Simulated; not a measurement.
# V_N (0) in a 128-atom cell of AlN (P6_3mc), part 3 of 3

Aim: the structure, spin and electronic states of V_N in AlN (P6_3mc) with charge 0. The model is a cell of 128 host atoms with 1 N taken out.

Plane-wave PAW DFT, PBEsol and HSE06; relaxation and single points of a defect supercell.

So far. Step 4 (Single point on the relaxed structure): Under PBEsol at one point at (¼, ¼, ¼), the highest filled state is spin up, spread over 12 of 127 atoms, and the lowest empty one, 0.70 eV above it, is spin down, spread over 13 of 127 atoms. Step 6 (Levels and charges at this geometry, HSE06): Under HSE06 at the zone centre alone, the highest filled state is spin up, spread over 11 of 127 atoms, and the lowest empty one, 1.65 eV above it, is spin up, spread over 13 of 127 atoms.

## 6. Levels and charges at this geometry, HSE06 (continued)

Level of this step: plane-wave PAW DFT, HSE06; single point of a supercell; PAW set soft_1.

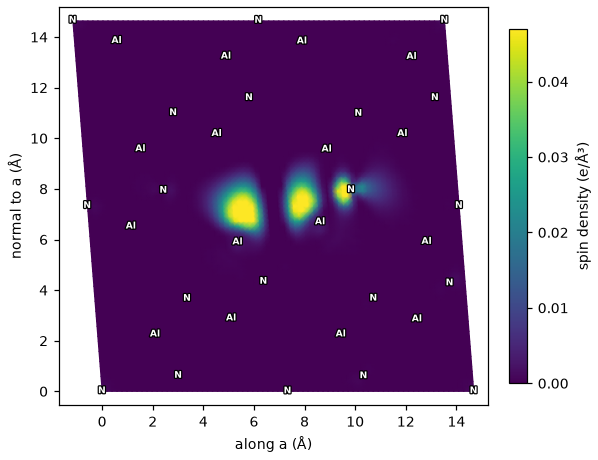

Spin density in the ab plane at fractional z = 0.750, through the centre, with atoms of Al and N within 0.45 Å of it.

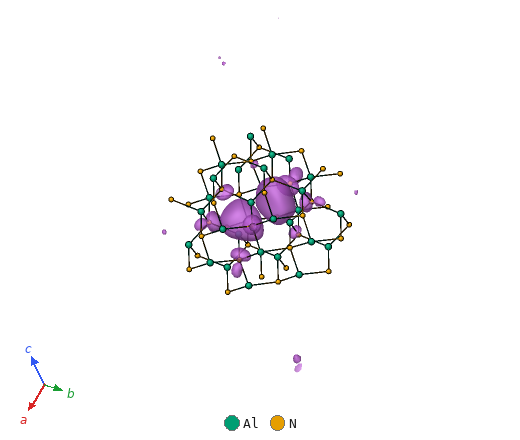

Surface of spin density = 0.011 e/Å³, which holds about 70 % of the integral of its size. Atoms within 5.5 Å of the centre are drawn.

## 7. Single point

Exact exchange opens the gap and lessens the self-interaction that spreads bound carriers; this run is a single point, since a relaxation would cost many times more.

The sampling is now one point at (¼, ¼, ¼).

File q0_M1.hybq/input.yaml:

```yaml
crystal:
  checkpoint: "../q0_M1.relax.run"
  host: checkpoint
basis:
  ecutwfc: 420
  xc_grid: 2
hamiltonian:
  xc: hse06
  pseudopotentials: { kind: paw, paw: { folder: soft_1 } }
kpoints:
  mp_grid: { grid: [1, 1, 1], shift: [0.25, 0.25, 0.25] }
magnetization:
  spin_polarized: true
  initial_magnetization: 1
  spin_locking: { lock_magnetization: hard }
scf:
  occupations: { method: fixed }
  max_iter: 60
output:
  forces: true
  charged_corrections:
    epsilon: [4.49, 4.49, 4.72]
    static_epsilon: [8.15, 8.15, 9.65]
    defect_position: [0.553575, 0.636908, 0.75]
  eigenvalues: true
checkpoint:
  read: "../q0_M1.relax.run"
  write: "../q0_M1.hybq.run"
  compress: false
  write_wavefunctions: false
  write_every: 100000
```

On the command line:

```console
dft run input.yaml --threads 8 --pin off --max-ram 18841MiB --backend cpu --events-out ev --progress --plain --runs-dir out
```

Numbers of over 12 decimals in the logs are rounded to 6 here.

What it wrote:

```text
[...]
Warning: kpoints.mp_grid.shift: disabling space-group detection — at a shift other than 0 and half a step a hybrid functional's run that is held to the crystal's symmetry can end above its lowest state, and by default nothing tells of it, so the full k-mesh [...]
[...]
Crystal: 127 atoms, lattice volume = 1338.931 Å³
Basis set: ecut = 420 eV, 26161 PW (Γ), exchange–correlation on 200×200×160 points (8 copies of the dense FFT grid, shifted against one another)
Bands: 381, of which v1, the nominal top of the filled ones, is band 254 counted from 1 (253 counted from 0)
Symmetry: 1 space group operations
k-points: 1
[...]
SCF iter   2: F=—  HF=-58762.566560 eV  |F-HF|=—  |Δ(HF+E_count)|=   4.04e-1  Δρ=9.42e-4 (↑9.42e-4 ↓9.30e-4)  dr2=5.84e-2  dr2_m=8.89e-5  M=1.000 μB ∫|m|=1.093 μB  β_m=0.33  ethr=1.34e-5  ⟨swp⟩=5.0  Hψ=3963  notcnv=0
[...]
--- Forces (eV/Å), atoms counted from 1 ---
  atom   1  Al     0.00081989    -0.00076484     0.00262855
  atom   2  Al     0.00898675     0.00097577     0.00582627
  [... 48 atoms left out ...]
  atom  51  Al    -0.03352044    -0.04497454    -0.15579624
  [... 3 atoms left out ...]
  atom  55  Al    -0.01526958    -0.19242112    -0.00351537
  [... 34 atoms left out ...]
  atom  90  N      0.00250349    -0.02308226    -0.01375536
  [... 3 atoms left out ...]
  atom  94  N     -0.00835284    -0.00760374     0.01068560
  [... 7 atoms left out ...]
  atom 102  Al     0.08425610     0.14377670     0.09909337
  [... 3 atoms left out ...]
  atom 106  N     -0.00798333    -0.03333327    -0.02998790
  [... 2 atoms left out ...]
  atom 109  N     -0.00216606    -0.03334372     0.03482198
  [... 4 atoms left out ...]
  atom 114  Al     0.01354424     0.01614705     0.02045718
  [... 2 atoms left out ...]
  atom 117  Al    -0.08786042     0.12563611     0.06354471
  [... 6 atoms left out ...]
  atom 124  N      0.00197293     0.02300486    -0.01026490
  [... 3 atoms left out ...]
  max |Σ_I F_I| component: 8.80e-5 eV/Å
--- Band table (eV) ---
[...]
[key lines of the parts left out:]
Magnetization: 1.0000 μB (254.0000 up, 253.0000 down)
Free energy (F): -58792.206015 eV
Fermi energy:    9.803023 (↑ 9.803023, ↓ 6.772627) eV
```

Wall time 20 min (8 threads of Arm Neoverse V1, shared host); peak memory 8.1 GiB; 2.6 h of CPU time.

Under HSE06 at one point at (¼, ¼, ¼) the largest force component on this structure is 0.19 eV/Å, so it isn't at rest in these settings. Filled and empty levels lie 1.62 eV apart, against 0.70 eV under PBEsol at the same k-points.

The largest moments in the atoms' spheres: N32 0.04, Al117 0.03, N126 0.03, N107 0.03, Al51 0.02, N108 0.02 μB.

From the caveats of place-levels on the HSE06 run of this state at one point at (¼, ¼, ¼), each cut to its opening words:

- charge 0 (1 μB): flagged: stability check not made

## 8. Summary of results

```yaml
charge: 0
total_moment: 1.00 μB, locked in the input
energy_gained_in_the_first_finished_relaxation_of_this_state_as_set_up: 2.21 eV, from the randomly displaced start
largest_displacement_from_the_ideal_sites_pbesol: 0.11 Å
atoms_nearest_to_the_centre_pbesol: Al 1.81, Al 1.85, Al 1.90, Al 1.90, N 3.00, N 3.02, N 3.06, N 3.06, N 3.06, Al 3.07 Å
largest_moment_in_an_atom_s_sphere_pbesol_zone_centre_alone: 0.04 μB on N32, 3.2 Å from the centre
highest_filled_state_at_the_first_k_point_pbesol_one_point_at: spin up, spread over 12 of 127 atoms
lowest_empty_state_at_the_first_k_point_pbesol_one_point_at: 0.70 eV above it, spin down, spread over 13 of 127 atoms
largest_moment_in_an_atom_s_sphere_pbesol_one_point_at: 0.04 μB on N32, 3.2 Å from the centre
largest_contact_hyperfine_coupling_pbesol_one_point_at: 292 MHz (27Al, Al117)
largest_moment_in_an_atom_s_sphere_pbesol_2x2x2_shifted_mesh: 0.04 μB on N32, 3.2 Å from the centre
highest_filled_state_at_the_first_k_point_hse06_zone_centre_alone: spin up, spread over 11 of 127 atoms
lowest_empty_state_at_the_first_k_point_hse06_zone_centre_alone: 1.65 eV above it, spin up, spread over 13 of 127 atoms
largest_moment_in_an_atom_s_sphere_hse06_zone_centre_alone: 0.04 μB on N32, 3.2 Å from the centre
largest_moment_in_an_atom_s_sphere_hse06_one_point_at: 0.04 μB on N32, 3.2 Å from the centre
```

In words: At charge 0 the cell relaxes by 2.21 eV from its start (a figure that depends in part on that start) in its first finished relaxation; after the last one (PBEsol) atoms stand up to 0.11 Å from the ideal sites; at the first k-point (PBEsol, one point at (¼, ¼, ¼)) the highest filled state is spread over 12 of 127 atoms and the lowest empty one lies 0.70 eV above it. place-levels (HSE06) holds charge 0 at 1 μB, and puts (+1/0) at 4.24 eV above the valence top, with a gap of 5.54 eV. The energy fell by 2.206 eV from the randomly displaced start; against the sites as typed, Al117 ends farthest off, by 0.11 Å, once the mean shift is taken out. Under PBEsol at a 2×2×2 shifted mesh the largest force component on this structure is 0.10 eV/Å, so it isn't at rest in these settings. Under HSE06 at the zone centre alone the largest force component on this structure is 0.20 eV/Å, so it isn't at rest in these settings. Limits (PBEsol results): one k-point off the zone centre stands for the whole zone; PBEsol makes the gap too small and tends to spread out bound carriers.

[Logs are printed without paths, hosts, clocks, repeated set-up lines and the standing remarks that a program may print on its own settings, such as how far it seeks lower states.]

[Hosts, paths, dates, database ids (printed as entryN), source tags and the programs' standing remarks are cut or masked in the printed files.]

[A defect's name tells the site on which it was built; relaxed atoms can leave that site.]

[For some hosts the program warned that the k-mesh of the response run may be too coarse for force constants and the static dielectric constant; such warnings are not shown here.]
